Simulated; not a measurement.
# The self-interstitial In_i (4-fold void) in In2O3 (R-3c) at charge +1

Wanted: the geometry of In_i (4-fold void) at charge +1 in In2O3 (R-3c), and the states that it brings. We take a cell of 80 host atoms with 1 In put in.

Main program and level: unnamed code; plane-wave PAW DFT, r2SCAN; relaxation and single points of a defect supercell at fixed charge in a uniform background.

## (1) Starting point

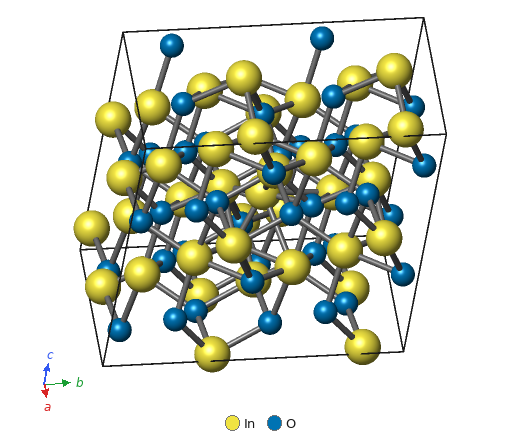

The cell as given, slightly off an axis (indium yellow, oxygen blue). Some periodic images of atoms are drawn too.

The cell holds 81 atoms: 33 In and 48 O. Cell: a = 11.607 Å, b = 11.607 Å, c = 11.607 Å, α = 56.7°, β = 56.7°, γ = 56.7°. It derives from In2O3 (space group R-3c). Nearest the centre at fractional (0.233, 0.310, 0.176): In81 at 0.00 Å, O9 at 1.93 Å, O5 at 1.93 Å, O6 at 1.93 Å, In3 at 1.93 Å, In1 at 2.49 Å, In24 at 2.53 Å, In12 at 2.69 Å. The cell carries charge +1.

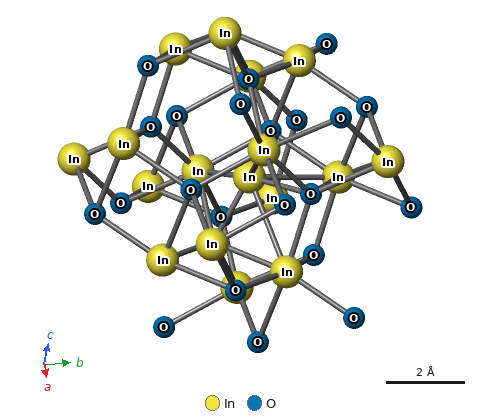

The atoms within 5 Å of the centre.

Coordinates:

```xyz
81
Lattice="5.5087 3.1804 9.7090 -5.5087 3.1804 9.7090 0.0000 -6.3609 9.7090" Properties=species:S:1:pos:R:3 pbc="T T T"
In    0.0000    0.0000    9.3634
In    0.0000    0.0000   12.4819
In    0.0000    0.0000    5.2001
In    0.0000    0.0000    2.0816
O    -1.9374   -0.1753    6.0681
O     0.8169    1.7655    6.0681
O     1.1205   -1.5902    6.0681
O     1.9374    0.1753    8.4954
O    -1.1205    1.5902    8.4954
O    -0.8169   -1.7655    8.4954
In    0.0000   -3.1804   14.2179
In    0.0000   -3.1804   17.3364
In    0.0000   -3.1804   10.0546
In    0.0000   -3.1804    6.9361
O    -1.9374   -3.3557   10.9226
O     0.8169   -1.4149   10.9226
O     1.1205   -4.7707   10.9226
O     1.9374   -3.0052   13.3499
O    -1.1205   -1.5902   13.3499
O    -0.8169   -4.9460   13.3499
In   -2.7543    1.5902   14.2179
In   -2.7543    1.5902   17.3364
In   -2.7543    1.5902   10.0546
In   -2.7543    1.5902    6.9361
O    -4.6918    1.4149   10.9226
O    -1.9374    3.3557   10.9226
O    -1.6338    0.0000   10.9226
O    -0.8169    1.7655   13.3499
O    -3.8749    3.1804   13.3499
O    -3.5713   -0.1753   13.3499
In   -2.7543   -1.5902   19.0724
In   -2.7543   -1.5902   22.1909
In   -2.7543   -1.5902   14.9091
In   -2.7543   -1.5902   11.7906
O    -4.6918   -1.7655   15.7771
O    -1.9374    0.1753   15.7771
O    -1.6338   -3.1804   15.7771
O    -0.8169   -1.4149   18.2044
O    -3.8749    0.0000   18.2044
O    -3.5713   -3.3557   18.2044
In    2.7543    1.5902   14.2179
In    2.7543    1.5902   17.3364
In    2.7543    1.5902   10.0546
In    2.7543    1.5902    6.9361
O     0.8169    1.4149   10.9226
O     3.5713    3.3557   10.9226
O     3.8749    0.0000   10.9226
O     4.6918    1.7655   13.3499
O     1.6338    3.1804   13.3499
O     1.9374   -0.1753   13.3499
In    2.7543   -1.5902   19.0724
In    2.7543   -1.5902   22.1909
In    2.7543   -1.5902   14.9091
In    2.7543   -1.5902   11.7906
O     0.8169   -1.7655   15.7771
O     3.5713    0.1753   15.7771
O     3.8749   -3.1804   15.7771
O     4.6918   -1.4149   18.2044
O     1.6338    0.0000   18.2044
O     1.9374   -3.3557   18.2044
In    0.0000    3.1804   19.0724
In    0.0000    3.1804   22.1909
In    0.0000    3.1804   14.9091
In    0.0000    3.1804   11.7906
O    -1.9374    3.0052   15.7771
O     0.8169    4.9460   15.7771
O     1.1205    1.5902   15.7771
O     1.9374    3.3557   18.2044
O    -1.1205    4.7707   18.2044
O    -0.8169    1.4149   18.2044
In    0.0000    0.0000   23.9269
In    0.0000    0.0000   27.0454
In    0.0000    0.0000   19.7636
In    0.0000    0.0000   16.6451
O    -1.9374   -0.1753   20.6316
O     0.8169    1.7655   20.6316
O     1.1205   -1.5902   20.6316
O     1.9374    0.1753   23.0589
O    -1.1205    1.5902   23.0589
O    -0.8169   -1.7655   23.0589
In   -0.4264    0.6048    6.9855
```

The host's dielectric constants go in as inputs: (5.22, 5.22, 4.98) for the electrons alone, (12.14, 12.14, 15.15) with the ions, computed on the host (DFPT, PBEsol, on the r2SCAN cell), and a cell off the functional's own equilibrium shifts the ionic part.

The cell's shortest repeat is 11.0 Å.

## (2) Geometry, r2SCAN

Each atom starts 0.05 Å or so off its site in a random direction. Forces are taken at one point at (¼, ¼, ¼). The cell holds 1 electron fewer than the neutral one, with a uniform background that keeps it neutral on the whole.

The input, qp1.relax/input.yaml:

```yaml
crystal:
  lattice:
    - [2.75434774, 1.59022343, 4.85449674]
    - [-2.75434774, 1.59022343, 4.85449674]
    - [0.0, -3.1804468, 4.85449676]
  atoms:
    - { symbol: In, position: [0.64293421, 0.64293421, 0.64293421] }
    - { symbol: In, position: [0.85706579, 0.85706579, 0.85706579] }
    - { symbol: In, position: [0.35706579, 0.35706579, 0.35706579] }
    - { symbol: In, position: [0.14293421, 0.14293421, 0.14293421] }
    - { symbol: O, position: [0.04658888, 0.75, 0.45341112] }
    - { symbol: O, position: [0.75, 0.45341112, 0.04658888] }
    - { symbol: O, position: [0.45341112, 0.04658888, 0.75] }
    - { symbol: O, position: [0.95341112, 0.25, 0.54658888] }
    - { symbol: O, position: [0.54658888, 0.95341112, 0.25] }
    - { symbol: O, position: [0.25, 0.54658888, 0.95341112] }
  supercell: [2, 2, 2]
  defects:
    - { interstitial: { symbol: In, position: [0.232823, 0.310221, 0.176441] } }
total_charge: 1
basis:
  ecutwfc: 500
  xc_grid: 2
hamiltonian:
  xc: r2scan
  pseudopotentials: { kind: paw, paw: { folder: soft_1 } }
kpoints:
  mp_grid: { grid: [1, 1, 1], shift: [0.25, 0.25, 0.25] }
scf:
  occupations: { method: fixed }
  max_iter: 100
output:
  forces: true
  charged_corrections:
    epsilon: [5.22, 5.22, 4.98]
    static_epsilon: [12.14, 12.14, 15.15]
relax:
  f_tol: 0.02
  max_steps: 80
  random_displacement: { amplitude: 0.05, seed: 7374 }
checkpoint:
  write: "../qp1.relax.run"
  compress: false
  write_wavefunctions: true
  write_every: 100000
```

On the command line:

```console
$ dft run input.yaml --threads 4 --pin off --max-ram 15073MiB --backend cpu --events-out ev --progress --plain --runs-dir out
```

Numbers of over 12 decimals in the logs are rounded to 6 here.

What it wrote:

```text
[... repeated set-up lines and file paths are left out, and long positions are rounded to six places ...]
Engine: dft, aarch64-unknown-linux-gnu
Pseudopotentials: kind: paw
Pseudopotential: In, paw, valence charge 13, recommended cutoff 500 eV (meta_gga), soft_1/In.paw
Pseudopotential: O, paw, valence charge 6, recommended cutoff 500 eV (meta_gga), soft_1/O.paw
Functional definition: r2SCAN
  parameter k0 = 0.174
  parameter k1 = 0.065
  parameter a1 = 4.9479
  exchange = r2scan_x(k0 = k0, k1 = k1, a1 = a1)
  correlation = r2scan_c
Crystal: 81 atoms, lattice volume = 1020.616 Å³
Basis set: ecut = 500 eV, 25859 PW (Γ), exchange–correlation on 180×180×180 points (8 copies of the dense FFT grid, shifted against one another)
Bands: 439, of which v1, the nominal top of the filled ones, is band 358 counted from 1 (357 counted from 0)
Symmetry: 1 space group operations
k-points: 1
Non-local potential: In, projectors of the file, l = 0: 2, l = 1: 2, l = 2: 2, l = 3: 1
Non-local potential: O, projectors of the file, l = 0: 2, l = 1: 2, l = 2: 1
PAW form: soft (Blöchl's): semilocal exchange-correlation on the pseudo side does not see the compensation charge
PAW frozen core: In, regenerated for the run's functional (the file was generated under x = pbe(κ = 0.804, μ = 0.219515), c = pbe(β = 0.066725))
PAW frozen core: O, regenerated for the run's functional (the file was generated under x = pbe(κ = 0.804, μ = 0.219515), c = pbe(β = 0.066725))
PAW one-centre angular grid: In, 590 points (default); XC on 160 Gauss nodes
PAW one-centre angular grid: O, 302 points (default); XC on 160 Gauss nodes
Initial density: superposition of atomic densities (chi_scale 0.1, normalization cell, long waves kept (reshape's long-wave potential 0.40 eV rms))
Initial wavefunctions: pseudopotential atomic-orbital guess
Functional: x = r2scan, c = r2scan; τ floored in thin density (d = 2e-4 eV/Å³)
SCF iter   1: F=—  HF=-212506.665338 eV  |F-HF|=—  |Δ(HF+E_count)|=         —  Δρ=7.61e-2  dr2=4.71e1  dr2_τ=4.09e0  ethr=3.10e-3  ⟨swp⟩=5.0  Hψ=1511  notcnv=0  defer=79
preconditioner: auto → Resta (q_TF=auto, 2.572 Å⁻¹)  ε∞=4.0  [insulator: Δε(μ)=1.738 eV  Ē_g=17.941 eV  n_scr=294 (ndim 8)  ℏωp=31.1 eV  f_vac=0.000  ε∞_Penn≈4.0]
SCF iter   2: F=—  HF=-212500.020430 eV  |F-HF|=—  |Δ(HF+E_count)|=    6.64e0  Δρ=3.85e-2  dr2=1.06e1  dr2_τ=4.97e-1  ethr=3.10e-3  ⟨swp⟩=3.0  Hψ=842  notcnv=0  defer=79
SCF iter   3: F=—  HF=-212499.317021 eV  |F-HF|=—  |Δ(HF+E_count)|=   7.03e-1  Δρ=8.79e-3  dr2=8.96e-1  dr2_τ=8.03e-2  ethr=1.49e-3  ⟨swp⟩=2.0  Hψ=671  notcnv=0  defer=78
SCF iter   4: F=—  HF=-212499.271144 eV  |F-HF|=—  |Δ(HF+E_count)|=   4.59e-2  Δρ=4.27e-3  dr2=1.45e-1  dr2_τ=1.90e-2  ethr=1.25e-4  ⟨swp⟩=3.0  Hψ=840  notcnv=0  defer=79
SCF iter   5: F=—  HF=-212499.269518 eV  |F-HF|=—  |Δ(HF+E_count)|=   1.63e-3  Δρ=1.39e-3  dr2=1.67e-2  dr2_τ=1.59e-3  ethr=2.03e-5  ⟨swp⟩=3.0  Hψ=725  notcnv=0  defer=79
SCF iter   6: F=—  HF=-212499.271603 eV  |F-HF|=—  |Δ(HF+E_count)|=   2.08e-3  Δρ=7.73e-4  dr2=5.46e-3  dr2_τ=5.78e-4  ethr=2.33e-6  ⟨swp⟩=2.0  Hψ=721  notcnv=0  defer=79
SCF iter   7: F=—  HF=-212499.272374 eV  |F-HF|=—  |Δ(HF+E_count)|=   7.71e-4  Δρ=1.30e-4  dr2=1.74e-4  dr2_τ=1.26e-5  ethr=7.62e-7  ⟨swp⟩=2.0  Hψ=797  notcnv=0  defer=79
SCF iter   8: F=—  HF=-212499.272435 eV  |F-HF|=—  |Δ(HF+E_count)|=   6.15e-5  Δρ=8.62e-5  dr2=6.80e-5  dr2_τ=7.07e-6  ethr=2.44e-8  ⟨swp⟩=2.0  Hψ=721  notcnv=0  defer=79
SCF iter   9: F=-212499.272427 eV  HF=-212499.272427 eV  |F-HF|=6.61e-7  |Δ(HF+E_count)|=   7.65e-6  Δρ=2.10e-5  dr2=4.64e-6  dr2_τ=3.78e-7  ethr=1.40e-9  ⟨swp⟩=3.0  Hψ=1667  notcnv=0
SCF 1 converged in 9 iterations: F = -212499.272427 eV  dr2 = 4.64e-6
  greatest PAW one-centre occupation: 0.993 electrons in one spin orbital (limit 2), on the In atom at site 2 (counted from 0), in its partial waves of l = 2
relax step   1: F+E_penalty+E_count = -212499.27242679 eV  Δ(F+E_penalty+E_count) = +0.000e0 eV  max|allowed force component| = 3.133e1 eV/Å  Δτ_max = 0.0000 Å  (9 SCF iters, dr2 threshold 1.00e-5 eV, accepted)
[... the SCF cycles and remarks between the steps are left out from here to the last step ...]
relax step   2: F+E_penalty+E_count = -212506.71002510 eV  Δ(F+E_penalty+E_count) = -7.438e0 eV  max|allowed force component| = 1.032e1 eV/Å  Δτ_max = 0.1949 Å  (6 SCF iters, dr2 threshold 1.00e-4 eV, accepted)
relax step   3: F+E_penalty+E_count = -212511.44908595 eV  Δ(F+E_penalty+E_count) = -4.739e0 eV  max|allowed force component| = 3.748e0 eV/Å  Δτ_max = 0.1949 Å  (6 SCF iters, dr2 threshold 1.00e-4 eV, accepted)
relax step   4: F+E_penalty+E_count = -212512.97502152 eV  Δ(F+E_penalty+E_count) = -1.526e0 eV  max|allowed force component| = 1.201e0 eV/Å  Δτ_max = 0.1949 Å  (6 SCF iters, dr2 threshold 1.00e-4 eV, accepted)
relax step   5: F+E_penalty+E_count = -212513.77347325 eV  Δ(F+E_penalty+E_count) = -7.985e-1 eV  max|allowed force component| = 7.729e-1 eV/Å  Δτ_max = 0.1997 Å  (7 SCF iters, dr2 threshold 1.00e-4 eV, accepted)
relax step   6: F+E_penalty+E_count = -212514.22998727 eV  Δ(F+E_penalty+E_count) = -4.565e-1 eV  max|allowed force component| = 1.242e-1 eV/Å  Δτ_max = 0.2000 Å  (6 SCF iters, dr2 threshold 6.14e-5 eV, accepted)
relax step   7: F+E_penalty+E_count = -212514.24344766 eV  Δ(F+E_penalty+E_count) = -1.346e-2 eV  max|allowed force component| = 4.052e-3 eV/Å  Δτ_max = 0.0370 Å  (8 SCF iters, dr2 threshold 9.65e-7 eV, accepted)
iter 1 solved again at ethr=4.52e-12 eV; its pass at ethr=3.10e-3 eV (dr2=3.24e-8 eV) is discarded
SCF iter   1: F=—  HF=-212514.243448 eV  |F-HF|=—  |Δ(HF+E_count)|=         —  Δρ=1.87e-6  dr2=3.24e-8  dr2_τ=1.60e-9  ethr=4.52e-12  ⟨swp⟩=2.0  Hψ=1464  notcnv=0  defer=72
SCF iter   2: F=-212514.243448 eV  HF=-212514.243448 eV  |F-HF|=2.59e-9  |Δ(HF+E_count)|=   3.96e-9  Δρ=1.05e-6  dr2=1.13e-8  dr2_τ=4.14e-10  ethr=4.52e-12  ⟨swp⟩=3.0  Hψ=1111  notcnv=0
SCF 8 converged in 2 iterations: F = -212514.243448 eV  dr2 = 1.13e-8
relax step   8: F+E_penalty+E_count = -212514.24344766 eV  Δ(F+E_penalty+E_count) = -4.831e-9 eV  max|allowed force component| = 4.046e-3 eV/Å  Δτ_max = 0.0000 Å  (2 SCF iters, accepted)
NSCF: frozen V_eff on 1 k-points
the band table was solved once a step of the walk had ended and its energy, with any forces and stress, was formed, with the checks that follow a solve (1695 applications of the Hamiltonian). They found nothing against the state; [...]
iter 1 solved again at ethr=1.59e-12 eV; its pass at ethr=3.10e-3 eV (dr2=1.14e-8 eV) is discarded
SCF iter   1: F=—  HF=-212514.243448 eV  |F-HF|=—  |Δ(HF+E_count)|=         —  Δρ=1.05e-6  dr2=1.13e-8  dr2_τ=4.15e-10  ethr=1.59e-12  ⟨swp⟩=2.0  Hψ=1572  notcnv=0
SCF iter   2: F=-212514.243448 eV  HF=-212514.243448 eV  |F-HF|=1.57e-9  |Δ(HF+E_count)|=   1.98e-9  Δρ=6.50e-7  dr2=4.64e-9  dr2_τ=1.31e-10  ethr=1.57e-12  ⟨swp⟩=3.0  Hψ=806  notcnv=0
SCF 9 converged in 2 iterations: F = -212514.243448 eV  dr2 = 4.64e-9
NSCF: frozen V_eff on 1 k-points
the band table was solved once a step of the walk had ended and its energy, with any forces and stress, was formed, with the checks that follow a solve (1203 applications of the Hamiltonian). They found nothing against the state; [...]
SCF converged after 2 iterations
Free energy (F): -212514.243448 eV
Harris-Foulkes:  -212514.243448 eV  (|F-HF|=1.57e-9)
Internal energy: -212514.243448 eV  (E = F + TS)
E sigma→0 (E₀):  -212514.243448 eV
Fermi energy:    10.908170 eV
--- Per-component energies (eV) ---
  E_band       = -13.544789
  E_kinetic    = 15437.124605
  E_local      = -45484.591906  (includes V_loc(G=0)·N_el)
  E_nonlocal   = 13384.991575
  E_hartree    = 17969.642045
  E_xc         = -7700.991333
  E_vxc        = -7950.149603  (∫ρ·V_xc dr)
  E_paw        = -147843.948056  (= ΣΔE_a)
  E_vpaw       = -11852.253829  (= ΣTr[D̂ρ^β])
  E_aug_tail   = 0.009139  (compensation charges beyond the density's cutoff)
  E_vtau       = 512.041039  (kinetic-family band-sum trace: ∫τ·v_τ [+ j·A + Jᵃ·Aᵃ] dr)
  E_ewald      = -58306.809478
  E_core_change = 30.329962  (= ΣΔE_core)
  E_smearing   = -0.000000  (= −TS)
  E_closure    = 0.000000  (closes the sum)
  E_deformation_potential = 18.089401  (in the stress; not in F)
  Σ components = -212514.243448   (vs F -212514.243448, Δ=0.00e0)
--- Forces (eV/Å), atoms counted from 1 ---
  atom   1  In    -0.00011795    -0.00071596    -0.00241450
  atom   2  In    -0.00035089     0.00183338     0.00234804
  atom   3  In    -0.00180011     0.00148925     0.00269925
  [... 1 atom left out ...]
  atom   5  O      0.00095469     0.00064679    -0.00218813
  atom   6  O     -0.00117537    -0.00076840     0.00127837
  [... 1 atom left out ...]
  atom   8  O      0.00099410    -0.00099139     0.00311362
  atom   9  O     -0.00404153    -0.00103922    -0.00026421
  atom  10  O     -0.00107040    -0.00244492     0.00287116
  [... 1 atom left out ...]
  atom  12  In    -0.00203981    -0.00221749    -0.00304298
  [... 11 atoms left out ...]
  atom  24  In     0.00157027    -0.00395299     0.00272385
  [... 56 atoms left out ...]
  atom  81  In     0.00212593    -0.00282169     0.00040752
  max |Σ_I F_I| component: 2.57e-4 eV/Å
--- Charged-cell corrections in eV (Makov–Payne, q = +1.000 e, ε = [12.140, 12.140, 15.150]) ---
  F (periodic)     = -212514.243448  (uncorrected; the corrections below are reported, never added to it)
  E_corr1          = +0.158000  (monopole, q²α_M/2ε̄L, of the cell on which ε is isotropic)
  F Makov-Payne    = -212514.085448  (F + E_corr1; no measured alignment; for a localised charge, not one spread in a band: unchecked)
  no potential alignment in this run, which stands beside a crystal: run the host's input off dft write-host-input, and read the two finished runs by dft place-levels (neither reads a slab, a wire or a sheet, whose cell leaves a vacuum)
--- Band table (eV) ---
  k-point 0: bands = ["-9.8128", "-9.5166", "-9.4040", "-9.3447", [... 431 left out ...] "20.0708", "20.1679", "20.1683", "20.2976"]
--- Relaxed structure (8 steps of the walk, 8 accepted, 0 SCFs on fresh bases) ---
  F+E_penalty+E_count = -212514.24344766 eV   max|allowed force component| = 4.046e-3 eV/Å
  atoms:
    - { symbol: In, position: [0.340883, 0.341590, 0.340847] }
    - { symbol: In, position: [0.439524, 0.440311, 0.439651] }
    - { symbol: In, position: [0.158488, 0.159170, 0.158551] }
    [... 1 atom left out ...]
    - { symbol: O, position: [0.041004, 0.363632, 0.216555] }
    - { symbol: O, position: [0.362769, 0.217368, 0.040959] }
    [... 1 atom left out ...]
    - { symbol: O, position: [0.458304, 0.137387, 0.282571] }
    - { symbol: O, position: [0.282854, 0.459103, 0.136498] }
    - { symbol: O, position: [0.136607, 0.283510, 0.458197] }
    [... 1 atom left out ...]
    - { symbol: In, position: [0.431499, 0.435649, 0.922400] }
    [... 11 atoms left out ...]
    - { symbol: In, position: [0.064500, 0.577741, 0.067836] }
    [... 56 atoms left out ...]
    - { symbol: In, position: [0.249655, 0.250607, 0.249488] }
```

It took 5.9 min on 4 threads of Arm Neoverse V2, shared host; peak memory 3.8 GiB; 23 min of CPU time.

Step by step:

```
step  energy less that of the first step (eV)  largest force component (eV/Å)
   1                                   0.0000                         31.3303
   2                                  -7.4376                         10.3174
   3                                 -12.1767                          3.7478
   4                                 -13.7026                          1.2011
   5                                 -14.5010                          0.7729
   6                                 -14.9576                          0.1242
   7                                 -14.9710                          0.0041
   8                                 -14.9710                          0.0040
```

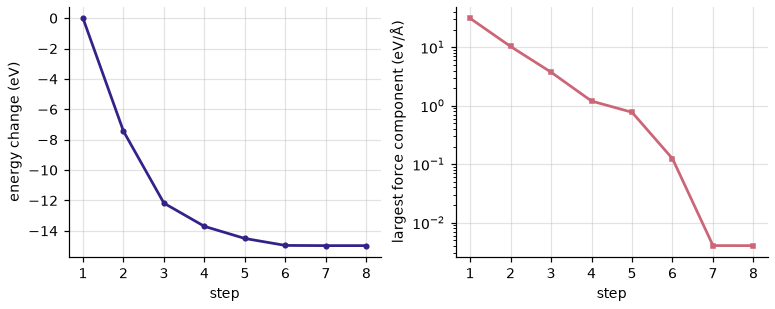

Energy and largest force along the relaxation.

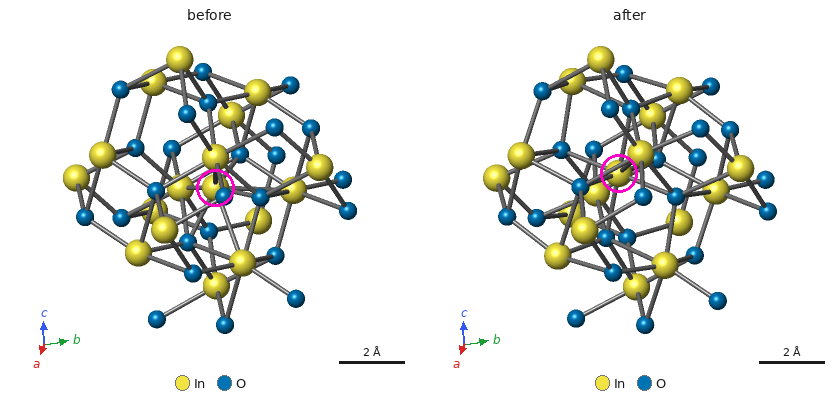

Before and after: the atoms that start within 5 Å of the centre. In81, which moves most, is ringed if it is among them.

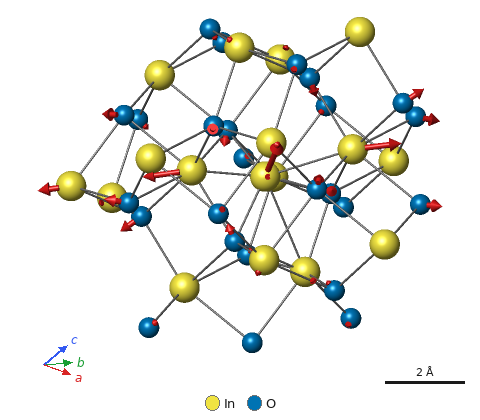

Displacements in the relaxation from the typed sites near the centre, exaggerated, the mean shift taken out; the longest in the cell stands for 0.79 Å.

The atoms that moved most (Å, from the sites as typed, ahead of the random displacement, the mean shift of all atoms taken out):

```
atom      dx      dy      dz  length
In81   0.420  -0.596   0.292   0.786
 In3  -0.005   0.007  -0.578   0.578
 In1  -0.005   0.007   0.571   0.571
 In4  -0.005   0.007  -0.335   0.335
 In2  -0.005   0.006   0.328   0.328
 O48  -0.130   0.008  -0.241   0.273
 O20   0.058   0.114  -0.241   0.273
 O27  -0.067   0.115   0.234   0.269
```

The largest force component ends at 0.0040 eV/Å, within the tolerance of 0.02 eV/Å. The energy fell by 14.97 eV, counted from the randomly displaced start.

Neighbours of In81 at the end:

```
atom  distance (Å)
  O9         2.169
  O5         2.170
  O6         2.170
 O10         2.170
  O8         2.170
  O7         2.171
 In3         2.656
 In1         2.656
```

[end of part 1 of 2]

[Logs are printed without paths, hosts, clocks, repeated set-up lines and the standing remarks that a program may print on its own settings, such as how far it seeks lower states.]

[Hosts, paths, dates, database ids (printed as entryN), source tags and the programs' standing remarks are cut or masked in the printed files.]

[A defect's name tells the site on which it was built; relaxed atoms can leave that site.]

[For some hosts the program warned that the k-mesh of the response run may be too coarse for force constants and the static dielectric constant; such warnings are not shown here.]
